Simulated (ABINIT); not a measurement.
# SnSe2 (P-3m1): G0W0 in ABINIT against the bands in the self-energy, part 2 of 2

How does the gap of SnSe2 (P-3m1) converge in the bands in the self-energy?

ABINIT 10.8.3; PBE and many-body steps on it, plane waves. Known limits of the many-body steps: not at the basis limit; exchange with frozen shells missing; no spin-orbit coupling; coarse k mesh.

So far. Step 2 (Screening, 3×3×2 mesh, 377 bands, screening to 217.7 eV): Local fields lower ε∞ by 12 %. On a Γ-centred mesh this coarse the value itself is usually too large, while a short band sum pulls it down.

## 6. 112 bands

Level of this step: G0W0 on PBE, plane waves, norm-conserving pseudopotentials (ABINIT).

The self-energy is evaluated for the states that the input lists, and the levels follow from it, in one-shot runs by the linearised quasiparticle equation.

File run.abi:

```
acell 3*1.0 Angstrom
rprim 
  3.810999999987 0.000000000003 0.000000000000
  -1.905499999996 3.300422813810 0.000000000000
  0.000000000000 0.000000000000 6.136000000000
ntypat 2
znucl 50 34
natom 3
typat 1 2 2
xred 
  0.000000000000 0.000000000000 0.000000000000
  0.333333333333 0.666666666667 0.249000000000
  0.666666666667 0.333333333333 0.751000000000
pp_dirpath "pseudos"
pseudos "Sn.upf, Se.upf"
ecut 39
ngkpt 3 3 2
nshiftk 1
shiftk 0 0 0
kptopt 1
chksymbreak 0
istwfk *1
occopt 1
irdwfk 1
optdriver 4
nband 112
gwcalctyp 0
ecutsigx 39
symsigma 1
nkptgw 1
kptgw 
  0.0000000000 0.0000000000 0.0000000000
bdgw 
  21 25
ecuteps 8
irdscr 1
ppmodel 1
indata_prefix "in"
outdata_prefix "out"
tmpdata_prefix "tmp"
```

Launch:

```console
$ OMP_NUM_THREADS=1 mpirun -n 8 abinit run.abi > log
```

Log:

```text
.Version 10.8.3 of ABINIT. v10.8.2 released Aug 2026.

 Symmetries : space group P-3 m 1 (#164); Bravais hP (primitive hexag.)
[... echo of the input left out ...]
== DATASET  1 ==================================================================
-   mpi_nproc: 8, omp_nthreads: 1 (-1 if OMP is not activated)

--- !DatasetInfo
iteration_state: {dtset: 1, }
dimensions: {natom: 3, nkpt: 6, mband: 112, nsppol: 1, nspinor: 1, nspden: 1, mpw: 6092, }
cutoff_energies: {ecut:  39.0, pawecutdg:  -1.0, }
[...]
23   3.798 -14.046 -17.403   2.175   0.789  -0.268 -14.978  -0.932   2.867
       24   4.861 -13.167 -10.116  -3.188   0.804  -0.243 -13.278  -0.110   4.750
       25   6.747 -11.004  -7.092  -3.939   0.810  -0.234 -11.025  -0.022   6.725

== END DATASET(S) ==============================================================
================================================================================

 -outvars: echo values of variables after computation  --------
           etotal      0.0000000000E+00
            nband         112
             nkpt           6
          spgroup         164
 [... the other variables as echoed above ...]

 Calculation completed.
```

Wall time 16 s (8 MPI ranks of Arm Neoverse N1, shared host); peak memory 2 GiB; 2.1 min of CPU time.

Numbers from this step:

```yaml
g0w0_gap_on_the_points_computed: 1.883 eV
starting_gap_on_the_mesh: 1.063 eV
k_of_the_valence_top: 0, 0, 0
k_of_the_conduction_bottom: 0, 0, 0
least_direct_g0w0_gap_on_the_computed_points: 1.883 eV
```

The gap on the mesh goes from 1.06 eV to 1.88 eV, a correction of +0.82 eV.

## 7. 230 bands

Edit run.abi of step 6 so:

```diff
@@ -25,3 +25,3 @@
 optdriver 4
-nband 112
+nband 230
 gwcalctyp 0
```

Log:

```text
.Version 10.8.3 of ABINIT. v10.8.2 released Aug 2026.

 Symmetries : space group P-3 m 1 (#164); Bravais hP (primitive hexag.)
[... echo of the input left out ...]
== DATASET  1 ==================================================================
-   mpi_nproc: 8, omp_nthreads: 1 (-1 if OMP is not activated)

--- !DatasetInfo
iteration_state: {dtset: 1, }
dimensions: {natom: 3, nkpt: 6, mband: 230, nsppol: 1, nspinor: 1, nspden: 1, mpw: 6092, }
cutoff_energies: {ecut:  39.0, pawecutdg:  -1.0, }
[...]
23   3.798 -14.046 -17.403   1.895   0.787  -0.270 -15.197  -1.150   2.648
       24   4.861 -13.167 -10.116  -3.467   0.803  -0.245 -13.501  -0.334   4.527
       25   6.747 -11.004  -7.092  -4.148   0.809  -0.236 -11.194  -0.191   6.556

== END DATASET(S) ==============================================================
================================================================================

 -outvars: echo values of variables after computation  --------
           etotal      0.0000000000E+00
            nband         230
             nkpt           6
          spgroup         164
 [... the other variables as echoed above ...]

 Calculation completed.
```

It took 28 s on 8 MPI ranks; peak memory 2.4 GiB.

This step gave:

```
G0W0 gap on the points computed              : 1.879 eV
starting gap on the mesh                     : 1.063 eV
k of the valence top                         : 0, 0, 0
k of the conduction bottom                   : 0, 0, 0
least direct G0W0 gap on the computed points : 1.879 eV
```

Against the run before, the gap moves by −0.004 eV.

## 8. 377 bands

Edit run.abi of step 7 so:

```diff
@@ -25,3 +25,3 @@
 optdriver 4
-nband 230
+nband 377
 gwcalctyp 0
```

Log:

```text
.Version 10.8.3 of ABINIT. v10.8.2 released Aug 2026.

 Symmetries : space group P-3 m 1 (#164); Bravais hP (primitive hexag.)
[... echo of the input left out ...]
== DATASET  1 ==================================================================
-   mpi_nproc: 8, omp_nthreads: 1 (-1 if OMP is not activated)

--- !DatasetInfo
iteration_state: {dtset: 1, }
dimensions: {natom: 3, nkpt: 6, mband: 377, nsppol: 1, nspinor: 1, nspden: 1, mpw: 6092, }
cutoff_energies: {ecut:  39.0, pawecutdg:  -1.0, }
[...]
23   3.798 -14.046 -17.403   1.808   0.787  -0.271 -15.264  -1.218   2.580
       24   4.861 -13.167 -10.116  -3.549   0.803  -0.246 -13.567  -0.400   4.461
       25   6.747 -11.004  -7.092  -4.210   0.809  -0.237 -11.245  -0.241   6.506

== END DATASET(S) ==============================================================
================================================================================

 -outvars: echo values of variables after computation  --------
           etotal      0.0000000000E+00
            nband         377
             nkpt           6
          spgroup         164
 [... the other variables as echoed above ...]

 Calculation completed.
```

It took 43 s on 8 MPI ranks; peak memory 2.9 GiB; 5.7 min of CPU time.

Numbers from this step:

| Property | Result |
| --- | --- |
| G0W0 gap on the points computed | 1.881 eV |
| starting gap on the mesh | 1.063 eV |
| k of the valence top | 0, 0, 0 |
| k of the conduction bottom | 0, 0, 0 |
| least direct G0W0 gap on the computed points | 1.881 eV |

Against the run before, the gap moves by +0.002 eV.

## 9. Side by side

Times are wall times on 8 MPI ranks of Arm Neoverse N1, shared host, good to a factor of about two. A run's time includes the screening step that it read.

```tsv
run	mesh	bands	screening cutoff (eV)	DFT gap (eV)	gap on the mesh (eV)	direct (eV)	ε∞ used	time
31 bands	3×3×2	31	217.7	1.063	1.789	1.789	20.24	3.2 min
34 bands	3×3×2	34	217.7	1.063	1.799	1.799	20.24	3.2 min
54 bands	3×3×2	54	217.7	1.063	1.882	1.882	20.24	3.3 min
112 bands	3×3×2	112	217.7	1.063	1.883	1.883	20.24	3.4 min
230 bands	3×3×2	230	217.7	1.063	1.879	1.879	20.24	3.6 min
377 bands	3×3×2	377	217.7	1.063	1.881	1.881	20.24	3.8 min
```

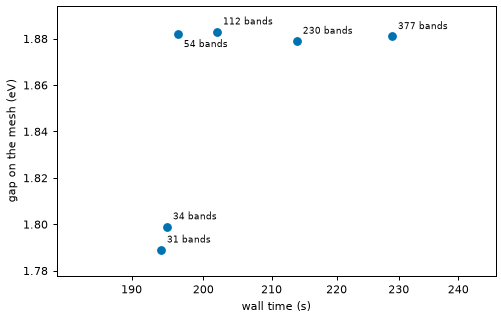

Result against wall time.

## 10. Results

```json
{
  "31 bands": "1.789 eV",
  "34 bands": "1.799 eV",
  "54 bands": "1.882 eV",
  "112 bands": "1.883 eV",
  "230 bands": "1.879 eV",
  "377 bands": "1.881 eV",
  "known limits": "not at the basis limit; exchange with frozen shells missing; no spin-orbit coupling; coarse k mesh"
}
```

What this shows: The setting moved: bands in the self-energy. From 31 bands to 377 bands the gap moves by +0.09 eV. It holds to 0.03 eV from 54 bands on. Bands and screening cutoff are coupled, so a series along one setting does not show full convergence. Bands and cutoff are finite, so the gap is not at the basis limit. The miss can reach some tenths of an eV and take either sign; the mesh is an error of its own. In the G0W0 runs levels were corrected at 1 k point alone, so a gap called «on the mesh» is the least over those, and an edge elsewhere would be missed. The 3×3×2 mesh is coarse for this cell, which bears on the long-range parts of exchange and screening. The norm-conserving file of at least one element keeps a d shell over frozen s and p shells of the same row. Exchange with those shells is missing from the self-energy, an error of 0.3 to 0.9 eV in cases checked, whose sign depends on which edge lies on those atoms. The many-body steps are scalar-relativistic: spin-orbit coupling is not in them.

[Paths, hosts, dates, memory and timing lines, banners, echoed tables and standing remarks are left out of the program output.]

[Logs are printed without paths, hosts, clocks, repeated set-up lines and the standing remarks that a program may print on its own settings, such as how far it seeks lower states.]

[Runs of the session that timed out or met a known fault of the program may be left out.]

[Hosts, paths, dates, database ids (printed as entryN), source tags and the programs' standing remarks are cut or masked in the printed files.]

[G0W0 gaps are taken among the corrected bands and points alone; a level outside them can change the order at an edge.]

[Where the unnamed code stands beside ABINIT at settings called matched, ABINIT's density can come from a denser mesh and the files from another edition; pairs whose starting gaps differed by over 0.03 eV were left out, so agreement reads better than it is.]
